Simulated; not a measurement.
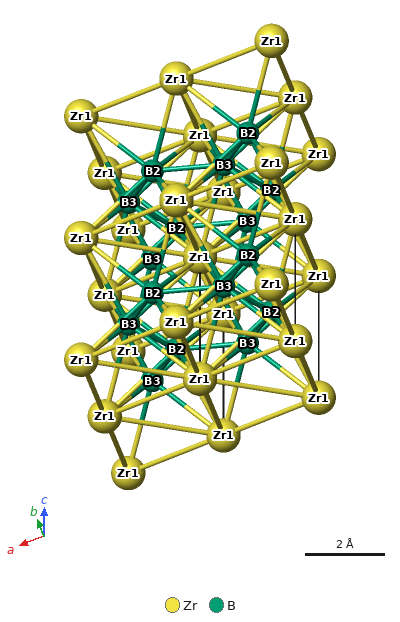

Fig. 1: The structure as given in the input (ball-and-stick view of the cell of the calculation, repeated 2 × 2 × 2, seen at an oblique angle; atoms are numbered from 1 in the order of the input).

**Single-point calculation, with input and output: ZrB2**

The run: single-point calculation of ZrB2 (P6/mmm, 3 atoms in the cell). Method and program: DFT, PBEsol, dispersion d3bj, plane waves, PAW, no spin polarisation.

The structure derives from an entry of the Crystallography Open Database. Figures and captions count atoms from 1; the log counts them from 0 in places.

Output:
```
Engine: dft, aarch64-unknown-linux-gnu
Pseudopotentials: kind: paw
Pseudopotential: Zr, paw, valence charge 12, recommended cutoff 420 eV (normal), Zr.paw
Pseudopotential: B, paw, valence charge 3, recommended cutoff 420 eV (normal), B.paw
Functional definition: PBEsol
  exchange = pbesol_x
  correlation = pbesol_c
Crystal: 3 atoms, lattice volume = 31.447 Å³
Basis set: ecut = 520 eV, 847 PW (Γ), exchange–correlation on 48×48×54 points (8 copies of the dense FFT grid, shifted against one another)
Bands: 13, of which v1, the nominal top of the filled ones, is band 9 counted from 1 (8 counted from 0)
Symmetry: 24 space group operations
Space group: P6/mmm (ITA 191), of the structure as read, at distance tolerance 3.2e-5 Å
k-points: 189 of 2700
Non-local potential: Zr, projectors of the file, l = 0: 3, l = 1: 2, l = 2: 2, l = 3: 2
Non-local potential: B, projectors of the file, l = 0: 2, l = 1: 2, l = 2: 1
PAW form: soft (Blöchl's): semilocal exchange-correlation on the pseudo side does not see the compensation charge
PAW frozen core: Zr, regenerated for the run's functional, and the local potential with it (the file was generated under x = pbe(κ = 0.804, μ = 0.2195149727645171), c = pbe(β = 0.06672455060314922))
PAW frozen core: B, regenerated for the run's functional, and the local potential with it (the file was generated under x = pbe(κ = 0.804, μ = 0.2195149727645171), c = pbe(β = 0.06672455060314922))
PAW one-centre angular grid: Zr, 590 points (default); XC on 64 Gauss nodes
PAW one-centre angular grid: B, 110 points (default); XC on 64 Gauss nodes
Initial density: superposition of atomic densities (neutral atoms: chi_scale 0, normalization atom), corrected by the library's trained network
Initial wavefunctions: pseudopotential atomic-orbital guess
Functional: x = pbesol(κ = 0.804, μ = 0.12345679012345678), c = pbesol(β = 0.046)
SCF iter   1: F=—  HF=-4438.251688 eV  |F-HF|=—  |Δ(HF+E_count)|=         —  Δρ=5.22e-3  dr2=1.45e-2  ethr=1.77e-3  ⟨swp⟩=4.8  Hψ=11821  notcnv=0
preconditioner: auto → none  [metal: Δε(μ)=0.087 eV  Ē_g=8.680 eV  σ=0.150 eV  W_gap=0.32  n_scr=8 (ndim 8)  ℏωp=20.9 eV  f_vac=0.000  D(μ)=0.25/eV (n_scr^D=0)  sad-step TF]
SCF iter   2: F=—  HF=-4438.248499 eV  |F-HF|=—  |Δ(HF+E_count)|=   3.19e-3  Δρ=2.71e-3  dr2=3.74e-3  ethr=8.05e-5  ⟨swp⟩=1.0  Hψ=3969  notcnv=0
SCF iter   3: F=—  HF=-4438.247423 eV  |F-HF|=—  |Δ(HF+E_count)|=   1.08e-3  Δρ=2.06e-4  dr2=8.73e-6  ethr=2.08e-5  ⟨swp⟩=2.0  Hψ=3369  notcnv=0
SCF iter   4: F=—  HF=-4438.247426 eV  |F-HF|=—  |Δ(HF+E_count)|=   2.72e-6  Δρ=3.32e-5  dr2=2.71e-7  ethr=4.85e-8  ⟨swp⟩=2.7  Hψ=4054  notcnv=0
SCF iter   5: F=—  HF=-4438.247426 eV  |F-HF|=—  |Δ(HF+E_count)|=   4.67e-8  Δρ=1.32e-5  dr2=1.17e-7  ethr=1.51e-9  ⟨swp⟩=2.0  Hψ=4166  notcnv=0
SCF iter   6: F=-4438.247426 eV  HF=-4438.247426 eV  |F-HF|=1.11e-9  |Δ(HF+E_count)|=   3.36e-8  Δρ=2.73e-6  dr2=1.71e-9  ethr=5.56e-10  ⟨swp⟩=4.1  Hψ=7640  notcnv=0
SCF 1 converged in 6 iterations: F = -4438.247426 eV  dr2 = 1.71e-9
  greatest PAW one-centre occupation: 0.996 electrons in one spin orbital (limit 2), on the Zr atom at site 0 (counted from 0), in its partial waves of l = 0
```

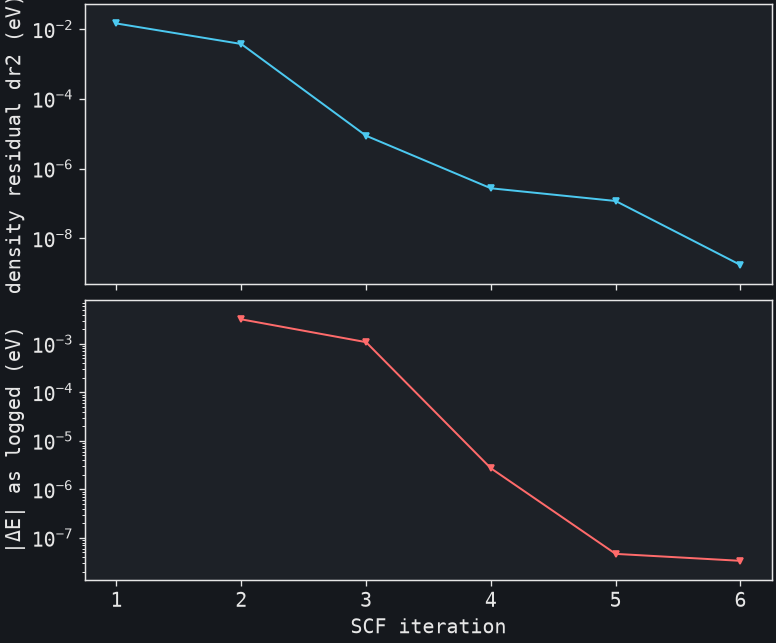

Fig. 2: Convergence of the self-consistent field: density residual dr2 and size of the energy change against the SCF iteration. The residual falls at every step.

```
SCF converged after 6 iterations
Free energy (F): -4438.247426 eV
Harris-Foulkes:  -4438.247426 eV  (|F-HF|=1.11e-9)
Internal energy: -4438.244504 eV  (E = F + TS)
E sigma→0 (E₀):  -4438.245965 eV
Entropy (-TS):   -0.002922 eV (-0.974 meV/atom)
Fermi energy:    15.334160 eV
--- Per-component energies (eV) ---
  E_band       = -32.646556
  E_kinetic    = 432.482575
  E_local      = -568.966012  (includes V_loc(G=0)·N_el)
  E_nonlocal   = 102.014408
  E_hartree    = 178.930201
  E_xc         = -226.716813
  E_vxc        = -269.612842  (∫ρ·V_xc dr)
  E_paw        = -3050.597763  (= ΣΔE_a)
  E_vpaw       = -86.425324  (= ΣTr[D̂ρ^β])
  E_aug_tail   = -0.000001  (compensation charges beyond the density's cutoff)
  E_ewald      = -1304.517163
  E_disp       = -1.069079  (pairwise vdW)
  E_core_change = 0.195142  (= ΣΔE_core)
  E_smearing   = -0.002922  (= −TS)
  E_closure    = 0.000000  (closes the sum)
  Σ components = -4438.247426   (vs F -4438.247426, Δ=0.00e0)
--- Forces (eV/Å), atoms counted from 1 ---
  atom   1  Zr     0.00000000     0.00000000     0.00000000
  atom   2  B     -0.00000000    -0.00000000     0.00000000
  atom   3  B     -0.00000000     0.00000000     0.00000000
  max |Σ_I F_I| component: 1.11e-16 eV/Å
--- Stress (GPa, compression-positive) ---
      -17.382416       0.000000       0.000000
        0.000000     -17.382416       0.000000
        0.000000       0.000000     -10.292498
  P = ⅓ Tr σ = -15.0191 GPa (-150.191 kbar)
--- Band table (eV; the first three rows and the last of 189) ---
  k-point 0: bands = ["-33.2167", "-11.4130", "-10.9275", "-10.9275", "2.7603", "12.6010", "12.6010", "12.8239", "13.1774", "18.6084", "18.6084", "19.5896", "19.5896"]
  k-point 1: bands = ["-33.2153", "-11.4393", "-10.9256", "-10.9256", "2.8640", "12.0911", "12.6677", "12.6677", "13.8751", "18.0206", "18.0206", "19.3647", "19.3647"]
  k-point 2: bands = ["-33.2114", "-11.5105", "-10.9205", "-10.9205", "3.1611", "11.1715", "12.8657", "12.8657", "14.7181", "17.1565", "17.1565", "18.7722", "18.7722"]
  k-point 188: bands = ["-33.0860", "-11.5447", "-11.4562", "-11.4562", "6.6769", "6.6769", "10.5274", "12.6185", "12.6185", "19.4542", "21.2470", "21.2470", "21.7650"]
```

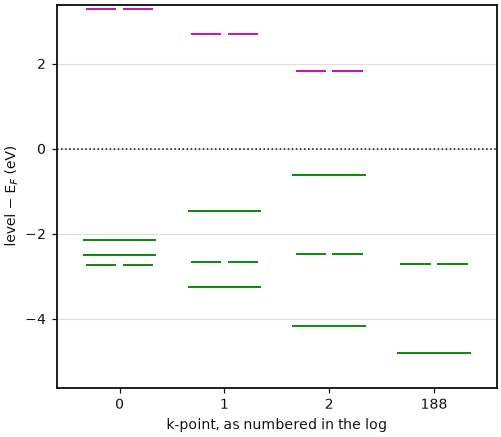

Fig. 3: Kohn–Sham levels near the Fermi level (dotted) at the few k-points that the log prints; levels within 0.02 eV of each other stand side by side. The system is metallic on the full mesh.

The run was set up as follows.

The input:
```yaml
crystal:
  lattice:
    - [3.2179, 0.0, 0.0]
    - [-1.60895, 2.7867831468, 0.0]
    - [0.0, 0.0, 3.5067416443]
  atoms:
    - { symbol: Zr, position: [0.0, 0.0, 0.0] }
    - { symbol: B, position: [0.3333333333, 0.6666666667, 0.5] }
    - { symbol: B, position: [0.6666666667, 0.3333333333, 0.5] }
basis:
  ecutwfc: 520.0
kpoints:
  mp_grid: { grid: [15, 15, 12] }
hamiltonian:
  xc: pbesol
  dispersion: d3bj
scf:
  occupations: { method: gaussian, width: 0.15 }
output:
  forces: true
  eigenvalues: true
  stress: true
```

Launched with:
```bash
dft run input.yaml --threads 1 --pin off --max-ram 2048MiB --backend cpu --events-out ev --progress --plain --runs-dir out
```

Results in brief:

```csv
quantity,value
outcome,converged
space group (tolerance 0.01 Å),P6/mmm (191)
electrons treated,18
free energy,−4438.2474 eV
Fermi energy,15.334 eV
gap on the k-point mesh,none (metallic)
pressure,−15.02 GPa
largest force (length of the vector),under 0.001 eV/Å
hardware,"1 thread of Arm Neoverse V1, 24 GiB of memory available, shared host"
wall time,5.9 s
peak memory,0.37 GiB
```

Remarks:

Settings chosen away from the usual ones: hamiltonian.dispersion set to d3bj. The cell is under a tension of 15.0 GPa at this level, so it is not at its equilibrium volume.
